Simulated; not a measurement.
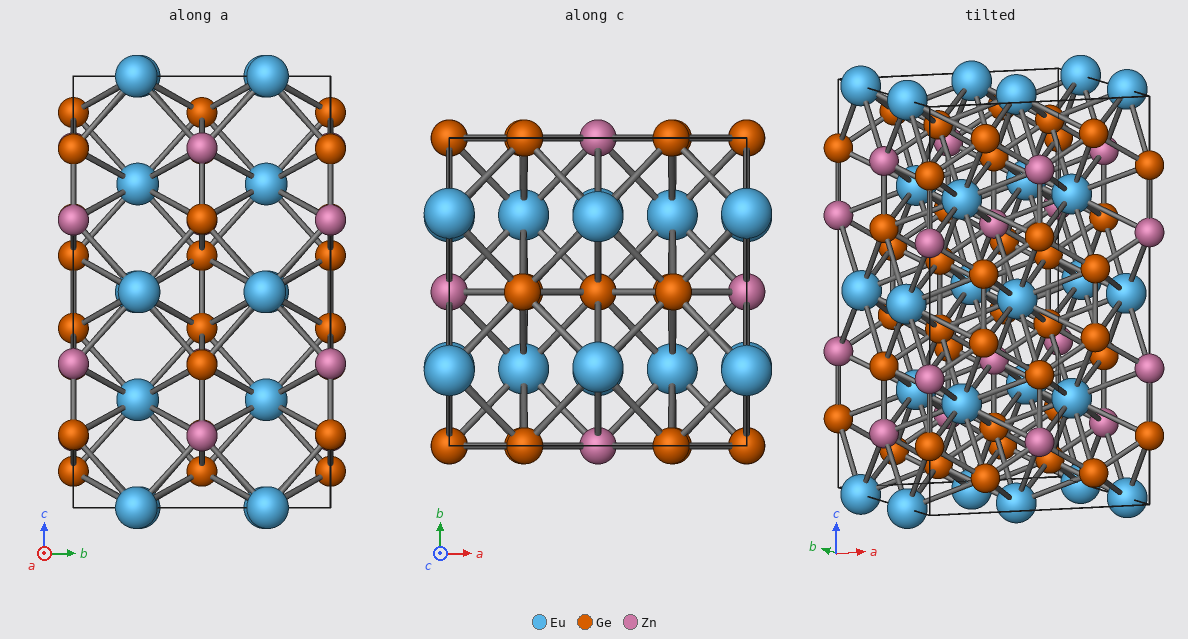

Ball-and-stick drawing of the structure, looking along the a axis, along the c axis and slightly off an axis. Thin lines show the conventional unit cell, with boundary atoms drawn in all their periodic places. Cell: a = 8.553 Å, b = 8.852 Å, c = 14.860 Å, α = 90.00°, β = 90.00°, γ = 90.00°.

Chemical formula Eu2ZnGe3. The lattice is face-centred orthorhombic and the space group Fmmm (No. 69). Content of the cell: 16 Eu, 8 Zn, 24 Ge (Z = 8). Each Ge has six Eu, two Ge and one Zn (about 3.3 Å to Eu, 2.5 Å to Ge, 2.4 Å to Zn). Each Zn has six Eu and three Ge (about 3.3 Å to Eu, 2.4 Å to Ge). Eu takes two kinds of site: 8h with ten Ge and two Zn (about 3.3 Å to Ge, 3.4 Å to Zn); 8f with eight Ge and four Zn (about 3.3 Å to Ge, 3.3 Å to Zn). The bonds build a three-dimensional framework.

The initial geometry was a structure listed in the Materials Project. Earlier steps of the study, as a rule a relaxation of our own, may have changed the cell and positions, so they can lie some per cent off the listed ones. An electronic-structure calculation with the program was run on it.
